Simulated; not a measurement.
# ZrRu: a two-dimensional strain map

The task, for ZrRu: map the energy over biaxial and axial strain.

Program: an electronic-structure code. Level of theory: DFT PBEsol, scalar-relativistic, plane waves, PAW. These are calculated values, not measurements.

**1. The system as given**

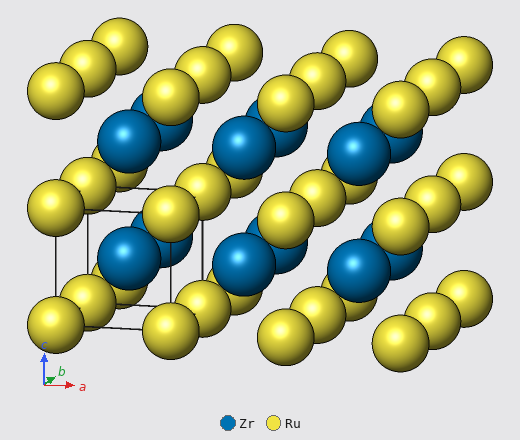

The starting structure, seen slightly off an axis (zirconium blue, ruthenium yellow). 3×2×2 cells are drawn. Atoms on the faces are drawn again on the opposite ones.

Coordinates:

```xyz
2
Lattice="3.2500 0.0000 0.0000 0.0000 3.2500 0.0000 0.0000 0.0000 3.2500" Properties=species:S:1:pos:R:3 pbc="T T T"
Zr    1.6250    1.6250    1.6250
Ru    0.0000    0.0000    0.0000
```

The cell is taken as given, not relaxed at this level.

**2. The reference cell**

The reference gives a free energy of -9946.4109 eV, pressure -3.19 GPa, largest force 0.000 eV/Å and gap on the mesh none (metal). It was computed beforehand with the settings of the runs below.

**3. Next: a two-dimensional strain map**

The cell is strained by p along both x and y and by q along z, with fractional coordinates fixed.

**4. p = -0.030, q = -0.030**

input.yaml

```yaml
crystal:
  lattice:
    - [3.1525, 0.0, 0.0]
    - [0.0, 3.1525, 0.0]
    - [0.0, 0.0, 3.1525]
  atoms:
    - { symbol: Zr, position: [0.5, 0.5, 0.5] }
    - { symbol: Ru, position: [0.0, 0.0, 0.0] }
basis:
  ecutwfc: 420
kpoints:
  mp_grid: { grid: [14, 14, 14] }
hamiltonian:
  xc: pbesol
scf:
  occupations: { method: gaussian, width: 0.15 }
output:
  forces: true
  stress: true
  eigenvalues: true
```

Run with:

```console
$ dft run input.yaml --threads 1 --pin off --max-ram 1228MiB --backend cpu --events-out ev --progress --plain --runs-dir out
```

Output:

```text
Warning: RAYON_NUM_THREADS=1 ignored (pool sized by the plan → 1); use --threads N
Engine: dft, aarch64-unknown-linux-gnu
Pseudopotentials: kind: paw
Pseudopotential: Zr, paw, valence charge 12, recommended cutoff 420 eV (normal), Zr.paw
Pseudopotential: Ru, paw, valence charge 16, recommended cutoff 420 eV (normal), Ru.paw
Functional definition: PBEsol
  exchange = pbesol_x
  correlation = pbesol_c
Crystal: 2 atoms, lattice volume = 31.330 Å³
Basis set: ecut = 420 eV, 619 PW (Γ), exchange–correlation on 48×48×48 points (8 copies of the dense FFT grid, shifted against one another)
Bands: 18, of which v1, the nominal top of the filled ones, is band 14 counted from 1 (13 counted from 0)
Symmetry: 48 space group operations
Space group: Pm-3m (ITA 221), of the structure as read, at distance tolerance 3.2e-5 Å
k-points: 120 of 2744
Non-local potential: Zr, projectors of the file, l = 0: 3, l = 1: 2, l = 2: 2, l = 3: 2
Non-local potential: Ru, projectors of the file, l = 0: 3, l = 1: 2, l = 2: 2, l = 3: 1
PAW form: soft (Blöchl's): semilocal exchange-correlation on the pseudo side does not see the compensation charge
PAW frozen core: Zr, regenerated for the run's functional, and the local potential with it (the file was generated under x = pbe(κ = 0.804, μ = 0.2195149727645171), c = pbe(β = 0.06672455060314922))
PAW frozen core: Ru, regenerated for the run's functional, and the local potential with it (the file was generated under x = pbe(κ = 0.804, μ = 0.2195149727645171), c = pbe(β = 0.06672455060314922))
PAW one-centre angular grid: Zr, 590 points (default); XC on 64 Gauss nodes
PAW one-centre angular grid: Ru, 590 points (default); XC on 64 Gauss nodes
Initial density: superposition of atomic densities (neutral atoms: chi_scale 0, normalization atom), corrected by the library's trained network
Initial wavefunctions: pseudopotential atomic-orbital guess
Functional: x = pbesol(κ = 0.804, μ = 0.12345679012345678), c = pbesol(β = 0.046)
SCF iter   1: F=—  HF=-9946.297725 eV  |F-HF|=—  |Δ(HF+E_count)|=         —  Δρ=8.35e-3  dr2=2.90e-2  ethr=1.77e-3  ⟨swp⟩=5.0  Hψ=8863  notcnv=0
preconditioner: auto → none  [metal: Δε(μ)=0.038 eV  Ē_g=13.118 eV  σ=0.150 eV  W_gap=0.14  n_scr=6 (ndim 8)  ℏωp=28.1 eV  f_vac=0.000  D(μ)=0.55/eV (n_scr^D=0)  sad-step TF]
SCF iter   2: F=—  HF=-9946.295357 eV  |F-HF|=—  |Δ(HF+E_count)|=   2.37e-3  Δρ=4.82e-3  dr2=1.10e-2  ethr=1.03e-4  ⟨swp⟩=1.1  Hψ=3131  notcnv=0
SCF iter   3: F=—  HF=-9946.293907 eV  |F-HF|=—  |Δ(HF+E_count)|=   1.45e-3  Δρ=6.73e-4  dr2=1.30e-4  ethr=3.92e-5  ⟨swp⟩=2.0  Hψ=2411  notcnv=0
SCF iter   4: F=—  HF=-9946.293883 eV  |F-HF|=—  |Δ(HF+E_count)|=   2.44e-5  Δρ=1.49e-4  dr2=3.20e-6  ethr=4.63e-7  ⟨swp⟩=2.0  Hψ=3639  notcnv=0
SCF iter   5: F=—  HF=-9946.293881 eV  |F-HF|=—  |Δ(HF+E_count)|=   1.34e-6  Δρ=1.83e-5  dr2=9.19e-8  ethr=1.14e-8  ⟨swp⟩=2.8  Hψ=3899  notcnv=0
SCF iter   6: F=-9946.293881 eV  HF=-9946.293881 eV  |F-HF|=8.66e-10  |Δ(HF+E_count)|=   1.28e-8  Δρ=2.61e-6  dr2=1.29e-9  ethr=3.28e-10  ⟨swp⟩=2.4  Hψ=8115  notcnv=0
SCF 1 converged in 6 iterations: F = -9946.293881 eV  dr2 = 1.29e-9
SCF converged after 6 iterations
Free energy (F): -9946.293881 eV
Harris-Foulkes:  -9946.293881 eV  (|F-HF|=8.66e-10)
Internal energy: -9946.287361 eV  (E = F + TS)
E sigma→0 (E₀):  -9946.290621 eV
Entropy (-TS):   -0.006520 eV (-3.260 meV/atom)
Fermi energy:    20.922478 eV
--- Per-component energies (eV) ---
  E_band       = -108.654208
  E_kinetic    = 858.102713
  E_local      = -1910.689814  (includes V_loc(G=0)·N_el)
  E_nonlocal   = 427.281639
  E_hartree    = 628.224467
  E_xc         = -353.718706
  E_vxc        = -434.012686  (∫ρ·V_xc dr)
  E_paw        = -6300.631792  (= ΣΔE_a)
  E_vpaw       = -305.785529  (= ΣTr[D̂ρ^β])
  E_aug_tail   = -0.000168  (compensation charges beyond the density's cutoff)
  E_ewald      = -3295.274718
  E_core_change = 0.419016  (= ΣΔE_core)
  E_smearing   = -0.006520  (= −TS)
  E_closure    = 0.000000  (closes the sum)
  Σ components = -9946.293881   (vs F -9946.293881, Δ=0.00e0)
--- Forces (eV/Å), atoms counted from 1 ---
  atom   1  Zr     0.00000000    -0.00000000    -0.00000000
  atom   2  Ru    -0.00000000     0.00000000    -0.00000000
  max |Σ_I F_I| component: 2.51e-29 eV/Å
--- Stress (GPa, compression-positive) ---
       17.259706       0.000000       0.000000
        0.000000      17.259706       0.000000
        0.000000       0.000000      17.259706
  P = ⅓ Tr σ = 17.2597 GPa (172.597 kbar)
--- Band table (eV; the first three rows and the last of 120) ---
  k-point 0: bands = ["-51.6678", "-27.6153", "-21.6929", "-21.6929", "-21.6929", "-5.4500", "-5.4500", "-5.4500", "13.8919", "15.4132", "15.4132", "19.0956", "19.0956", "19.0956", "22.8731", "22.8731", "26.3769", "26.3769"]
  k-point 1: bands = ["-51.6674", "-27.6135", "-21.6967", "-21.6922", "-21.6922", "-5.4877", "-5.4492", "-5.4492", "14.0126", "15.4685", "15.5155", "19.0845", "19.0845", "19.1284", "22.7280", "22.9265", "25.9379", "25.9379"]
  k-point 2: bands = ["-51.6663", "-27.6085", "-21.7073", "-21.6900", "-21.6900", "-5.5920", "-5.4472", "-5.4472", "14.3623", "15.6326", "15.8069", "19.0578", "19.0578", "19.2232", "22.3220", "23.0710", "25.0440", "25.0440"]
  k-point 119: bands = ["-51.6440", "-27.4336", "-21.7845", "-21.7845", "-21.7845", "-6.0143", "-6.0143", "-6.0143", "18.0662", "18.0662", "18.0662", "18.7617", "18.7617", "18.7617", "21.0765", "21.0765", "26.7839", "26.7839"]
```

Wall time 3.9 s (1 thread of an Arm CPU, shared host); peak memory 0.35 GiB.

**5. At p = -0.030, q = 0.000**

Edit input.yaml of step 4 so:

```diff
@@ -4,3 +4,3 @@
     - [0.0, 3.1525, 0.0]
-    - [0.0, 0.0, 3.1525]
+    - [0.0, 0.0, 3.25]
   atoms:
```

Run with:

```console
$ dft run input.yaml --threads 1 --pin off --max-ram 1228MiB --backend cpu --events-out ev --progress --plain --runs-dir out
```

Output:

```text
[... 32 lines left out ...]
SCF 1 converged in 6 iterations: F = -9946.359000 eV  dr2 = 1.91e-9
SCF converged after 6 iterations
Free energy (F): -9946.359000 eV
Harris-Foulkes:  -9946.359000 eV  (|F-HF|=1.10e-9)
Internal energy: -9946.351535 eV  (E = F + TS)
E sigma→0 (E₀):  -9946.355267 eV
Entropy (-TS):   -0.007465 eV (-3.733 meV/atom)
Fermi energy:    20.193627 eV
--- Per-component energies (eV) ---
  E_band       = -127.698214
  E_kinetic    = 855.500053
  E_local      = -1956.385787  (includes V_loc(G=0)·N_el)
  E_nonlocal   = 427.013651
  E_hartree    = 642.244313
  E_xc         = -352.809104
  E_vxc        = -432.801600  (∫ρ·V_xc dr)
  E_paw        = -6300.424107  (= ΣΔE_a)
  E_vpaw       = -305.513579  (= ΣTr[D̂ρ^β])
  E_aug_tail   = -0.000169  (compensation charges beyond the density's cutoff)
  E_ewald      = -3261.909402
  E_core_change = 0.419016  (= ΣΔE_core)
  E_smearing   = -0.007465  (= −TS)
  E_closure    = 0.000000  (closes the sum)
  Σ components = -9946.359000   (vs F -9946.359000, Δ=0.00e0)
--- Forces (eV/Å), atoms counted from 1 ---
  atom   1  Zr     0.00000000     0.00000000     0.00000000
  atom   2  Ru    -0.00000000     0.00000000     0.00000000
  max |Σ_I F_I| component: 2.21e-29 eV/Å
--- Stress (GPa, compression-positive) ---
       12.104713       0.000000       0.000000
        0.000000      12.104713       0.000000
        0.000000       0.000000       4.714814
  P = ⅓ Tr σ = 9.6414 GPa (96.414 kbar)
--- Band table (eV; the first three rows and the last of 288) ---
  k-point 0: bands = ["-52.3448", "-28.4005", "-22.3952", "-22.3479", "-22.3479", "-6.2826", "-6.2251", "-6.2251", "13.2509", "14.8855", "14.9658", "18.3690", "18.3690", "18.6366", "21.8841", "22.2961", "25.4524", "25.4768"]
  k-point 1: bands = ["-52.3445", "-28.3994", "-22.3976", "-22.3473", "-22.3473", "-6.3114", "-6.2248", "-6.2248", "13.3625", "14.9750", "15.0171", "18.3667", "18.3667", "18.6653", "21.7507", "22.3272", "25.0991", "25.0991"]
  k-point 2: bands = ["-52.3437", "-28.3964", "-22.4043", "-22.3458", "-22.3458", "-6.3913", "-6.2239", "-6.2239", "13.6870", "15.1690", "15.2306", "18.3638", "18.3638", "18.7482", "21.3775", "22.4028", "24.2998", "24.2998"]
  k-point 287: bands = ["-52.3240", "-28.2386", "-22.4532", "-22.4422", "-22.4422", "-6.7890", "-6.7890", "-6.6837", "17.3232", "17.4400", "17.4400", "17.9632", "18.1955", "18.1955", "20.2355", "20.4448", "25.7044", "26.0135"]
```

It took 8.8 s on 1 thread of an Arm CPU, shared host; peak memory 0.42 GiB.

**6. Point p = -0.030, q = 0.030**

Edit input.yaml of step 5 so:

```diff
@@ -4,3 +4,3 @@
     - [0.0, 3.1525, 0.0]
-    - [0.0, 0.0, 3.25]
+    - [0.0, 0.0, 3.3475]
   atoms:
```

Run with:

```console
$ dft run input.yaml --threads 1 --pin off --max-ram 1228MiB --backend cpu --events-out ev --progress --plain --runs-dir out
```

Output:

```text
Warning: RAYON_NUM_THREADS=1 ignored (pool sized by the plan → 1); use --threads N
[... 7 set-up lines as earlier in the session ...]
Crystal: 2 atoms, lattice volume = 33.268 Å³
Basis set: ecut = 420 eV, 659 PW (Γ), exchange–correlation on 48×48×48 points (8 copies of the dense FFT grid, shifted against one another)
Bands: 18, of which v1, the nominal top of the filled ones, is band 14 counted from 1 (13 counted from 0)
Symmetry: 16 space group operations
Space group: P4/mmm (ITA 123), of the structure as read, at distance tolerance 3.2e-5 Å
k-points: 288 of 2744
[... 10 set-up lines as earlier in the session ...]
SCF iter   1: F=—  HF=-9946.358199 eV  |F-HF|=—  |Δ(HF+E_count)|=         —  Δρ=6.58e-3  dr2=1.58e-2  ethr=1.77e-3  ⟨swp⟩=4.9  Hψ=21090  notcnv=0
preconditioner: auto → none  [metal: Δε(μ)=0.021 eV  Ē_g=12.886 eV  σ=0.150 eV  W_gap=0.08  n_scr=6 (ndim 8)  ℏωp=27.3 eV  f_vac=0.000  D(μ)=0.82/eV (n_scr^D=6)  sad-step TF]
SCF iter   2: F=—  HF=-9946.357069 eV  |F-HF|=—  |Δ(HF+E_count)|=   1.13e-3  Δρ=3.51e-3  dr2=4.97e-3  ethr=5.66e-5  ⟨swp⟩=1.7  Hψ=7698  notcnv=0
SCF iter   3: F=—  HF=-9946.356460 eV  |F-HF|=—  |Δ(HF+E_count)|=   6.09e-4  Δρ=3.83e-4  dr2=5.03e-5  ethr=1.77e-5  ⟨swp⟩=2.0  Hψ=5711  notcnv=0
SCF iter   4: F=—  HF=-9946.356462 eV  |F-HF|=—  |Δ(HF+E_count)|=   1.05e-6  Δρ=9.07e-5  dr2=1.48e-6  ethr=1.80e-7  ⟨swp⟩=2.0  Hψ=9129  notcnv=0
iter 5 did not close the SCF: its close was put off for the readings that it lacked (scf_convergence_deferred on its scf_iter line)
SCF iter   5: F=-9946.356462 eV  HF=-9946.356462 eV  |F-HF|=3.38e-8  |Δ(HF+E_count)|=   2.00e-7  Δρ=1.14e-5  dr2=4.34e-8  ethr=5.28e-9  ⟨swp⟩=2.0  Hψ=8913  notcnv=0
SCF iter   6: F=-9946.356462 eV  HF=-9946.356462 eV  |F-HF|=6.68e-10  |Δ(HF+E_count)|=   4.90e-9  Δρ=1.69e-6  dr2=9.68e-10  ethr=1.55e-10  ⟨swp⟩=2.1  Hψ=16838  notcnv=0
SCF 1 converged in 6 iterations: F = -9946.356462 eV  dr2 = 9.68e-10
SCF converged after 6 iterations
Free energy (F): -9946.356462 eV
Harris-Foulkes:  -9946.356462 eV  (|F-HF|=6.68e-10)
Internal energy: -9946.346973 eV  (E = F + TS)
E sigma→0 (E₀):  -9946.351717 eV
Entropy (-TS):   -0.009489 eV (-4.744 meV/atom)
Fermi energy:    19.471045 eV
--- Per-component energies (eV) ---
  E_band       = -145.564713
  E_kinetic    = 853.148727
  E_local      = -2001.038357  (includes V_loc(G=0)·N_el)
  E_nonlocal   = 426.852941
  E_hartree    = 656.218065
  E_xc         = -351.949477
  E_vxc        = -431.657937  (∫ρ·V_xc dr)
  E_paw        = -6300.262821  (= ΣΔE_a)
  E_vpaw       = -305.306530  (= ΣTr[D̂ρ^β])
  E_aug_tail   = -0.000170  (compensation charges beyond the density's cutoff)
  E_ewald      = -3229.734897
  E_core_change = 0.419016  (= ΣΔE_core)
  E_smearing   = -0.009489  (= −TS)
  E_closure    = -0.000000  (closes the sum)
  Σ components = -9946.356462   (vs F -9946.356462, Δ=0.00e0)
--- Forces (eV/Å), atoms counted from 1 ---
  atom   1  Zr     0.00000000    -0.00000000     0.00000000
  atom   2  Ru    -0.00000000    -0.00000000     0.00000000
  max |Σ_I F_I| component: 1.85e-29 eV/Å
--- Stress (GPa, compression-positive) ---
        7.307704       0.000000       0.000000
        0.000000       7.307704       0.000000
        0.000000       0.000000      -5.095114
  P = ⅓ Tr σ = 3.1734 GPa (31.734 kbar)
--- Band table (eV; the first three rows and the last of 288) ---
  k-point 0: bands = ["-52.9694", "-29.1555", "-23.0340", "-22.9564", "-22.9564", "-7.0683", "-6.9695", "-6.9695", "12.6542", "14.3959", "14.5432", "17.7116", "17.7116", "18.2006", "20.9511", "21.7088", "24.5855", "24.6294"]
  k-point 1: bands = ["-52.9693", "-29.1549", "-23.0355", "-22.9560", "-22.9560", "-7.0903", "-6.9694", "-6.9694", "12.7576", "14.4747", "14.5908", "17.7158", "17.7158", "18.2257", "20.8292", "21.7196", "24.3031", "24.3031"]
  k-point 2: bands = ["-52.9688", "-29.1531", "-23.0396", "-22.9549", "-22.9549", "-7.1516", "-6.9693", "-6.9693", "13.0593", "14.6999", "14.7320", "17.7311", "17.7311", "18.2979", "20.4873", "21.7323", "23.5879", "23.5879"]
  k-point 287: bands = ["-52.9508", "-29.0077", "-23.0682", "-23.0524", "-23.0524", "-7.5301", "-7.5301", "-7.3441", "16.6374", "16.8514", "16.8514", "17.2217", "17.6511", "17.6511", "19.4547", "19.8565", "24.6672", "25.2779"]
```

Wall time 9.1 s (1 thread of an Arm CPU, shared host); peak memory 0.42 GiB.

**7. Point p = 0.000, q = -0.030**

Edit input.yaml of step 6 so:

```diff
@@ -2,5 +2,5 @@
   lattice:
-    - [3.1525, 0.0, 0.0]
-    - [0.0, 3.1525, 0.0]
-    - [0.0, 0.0, 3.3475]
+    - [3.25, 0.0, 0.0]
+    - [0.0, 3.25, 0.0]
+    - [0.0, 0.0, 3.1525]
   atoms:
```

Run with:

```console
$ dft run input.yaml --threads 1 --pin off --max-ram 1228MiB --backend cpu --events-out ev --progress --plain --runs-dir out
```

Output:

```text
Warning: RAYON_NUM_THREADS=1 ignored (pool sized by the plan → 1); use --threads N
[... 7 set-up lines as earlier in the session ...]
Crystal: 2 atoms, lattice volume = 33.298 Å³
Basis set: ecut = 420 eV, 651 PW (Γ), exchange–correlation on 48×48×48 points (8 copies of the dense FFT grid, shifted against one another)
Bands: 18, of which v1, the nominal top of the filled ones, is band 14 counted from 1 (13 counted from 0)
[... 2 set-up lines as earlier in the session ...]
k-points: 288 of 2744
[... 10 set-up lines as earlier in the session ...]
SCF iter   1: F=—  HF=-9946.398733 eV  |F-HF|=—  |Δ(HF+E_count)|=         —  Δρ=6.87e-3  dr2=1.97e-2  ethr=1.77e-3  ⟨swp⟩=4.9  Hψ=21011  notcnv=0
preconditioner: auto → none  [metal: Δε(μ)=0.007 eV  Ē_g=12.883 eV  σ=0.150 eV  W_gap=0.03  n_scr=6 (ndim 8)  ℏωp=27.3 eV  f_vac=0.000  D(μ)=0.64/eV (n_scr^D=0)  sad-step TF]
SCF iter   2: F=—  HF=-9946.397391 eV  |F-HF|=—  |Δ(HF+E_count)|=   1.34e-3  Δρ=3.82e-3  dr2=6.82e-3  ethr=7.03e-5  ⟨swp⟩=1.5  Hψ=7637  notcnv=0
SCF iter   3: F=—  HF=-9946.396569 eV  |F-HF|=—  |Δ(HF+E_count)|=   8.22e-4  Δρ=4.77e-4  dr2=7.78e-5  ethr=2.43e-5  ⟨swp⟩=1.9  Hψ=5613  notcnv=0
SCF iter   4: F=—  HF=-9946.396563 eV  |F-HF|=—  |Δ(HF+E_count)|=   5.58e-6  Δρ=1.07e-4  dr2=1.93e-6  ethr=2.78e-7  ⟨swp⟩=2.0  Hψ=9032  notcnv=0
iter 5 did not close the SCF: its close was put off for the readings that it lacked (scf_convergence_deferred on its scf_iter line)
SCF iter   5: F=-9946.396564 eV  HF=-9946.396564 eV  |F-HF|=5.77e-8  |Δ(HF+E_count)|=   5.23e-7  Δρ=1.47e-5  dr2=7.49e-8  ethr=6.90e-9  ⟨swp⟩=2.1  Hψ=8760  notcnv=0
SCF iter   6: F=-9946.396564 eV  HF=-9946.396564 eV  |F-HF|=1.48e-9  |Δ(HF+E_count)|=   1.12e-8  Δρ=2.60e-6  dr2=2.20e-9  ethr=2.68e-10  ⟨swp⟩=2.2  Hψ=19186  notcnv=0
SCF 1 converged in 6 iterations: F = -9946.396564 eV  dr2 = 2.20e-9
SCF converged after 6 iterations
Free energy (F): -9946.396564 eV
Harris-Foulkes:  -9946.396564 eV  (|F-HF|=1.48e-9)
Internal energy: -9946.388981 eV  (E = F + TS)
E sigma→0 (E₀):  -9946.392773 eV
Entropy (-TS):   -0.007582 eV (-3.791 meV/atom)
Fermi energy:    19.496206 eV
--- Per-component energies (eV) ---
  E_band       = -146.363228
  E_kinetic    = 852.995105
  E_local      = -2001.697028  (includes V_loc(G=0)·N_el)
  E_nonlocal   = 426.757700
  E_hartree    = 656.228158
  E_xc         = -351.922788
  E_vxc        = -431.620754  (∫ρ·V_xc dr)
  E_paw        = -6300.227281  (= ΣΔE_a)
  E_vpaw       = -305.255177  (= ΣTr[D̂ρ^β])
  E_aug_tail   = -0.000172  (compensation charges beyond the density's cutoff)
  E_ewald      = -3228.941692
  E_core_change = 0.419016  (= ΣΔE_core)
  E_smearing   = -0.007582  (= −TS)
  E_closure    = 0.000000  (closes the sum)
  Σ components = -9946.396564   (vs F -9946.396564, Δ=0.00e0)
--- Forces (eV/Å), atoms counted from 1 ---
  atom   1  Zr     0.00000000     0.00000000     0.00000000
  atom   2  Ru    -0.00000000    -0.00000000     0.00000000
  max |Σ_I F_I| component: 3.94e-31 eV/Å
--- Stress (GPa, compression-positive) ---
        0.305691       0.000000       0.000000
        0.000000       0.305691       0.000000
        0.000000       0.000000       7.970852
  P = ⅓ Tr σ = 2.8607 GPa (28.607 kbar)
--- Band table (eV; the first three rows and the last of 288) ---
  k-point 0: bands = ["-53.0119", "-29.1676", "-23.0414", "-23.0414", "-22.9925", "-7.0395", "-7.0395", "-6.9820", "12.6348", "14.4062", "14.4838", "17.6458", "17.9172", "17.9172", "21.1304", "21.5424", "24.5742", "24.5742"]
  k-point 1: bands = ["-53.0115", "-29.1653", "-23.0407", "-23.0407", "-22.9969", "-7.0381", "-7.0381", "-7.0176", "12.7517", "14.4607", "14.5818", "17.6790", "17.8969", "17.8969", "21.1954", "21.4124", "24.1336", "24.1336"]
  k-point 2: bands = ["-53.0104", "-29.1590", "-23.0388", "-23.0388", "-23.0094", "-7.1163", "-7.0343", "-7.0343", "13.0907", "14.6221", "14.8595", "17.7753", "17.8441", "17.8441", "21.0451", "21.3768", "23.2577", "23.2577"]
  k-point 287: bands = ["-52.9941", "-29.0252", "-23.1026", "-23.1026", "-23.0894", "-7.5480", "-7.4433", "-7.4433", "16.7196", "16.7196", "16.8337", "17.4192", "17.4192", "17.6469", "19.5277", "19.7116", "24.8325", "25.0932"]
```

It took 9 s on 1 thread of an Arm CPU, shared host; peak memory 0.42 GiB.

(Part 1 of 2 ends here.)
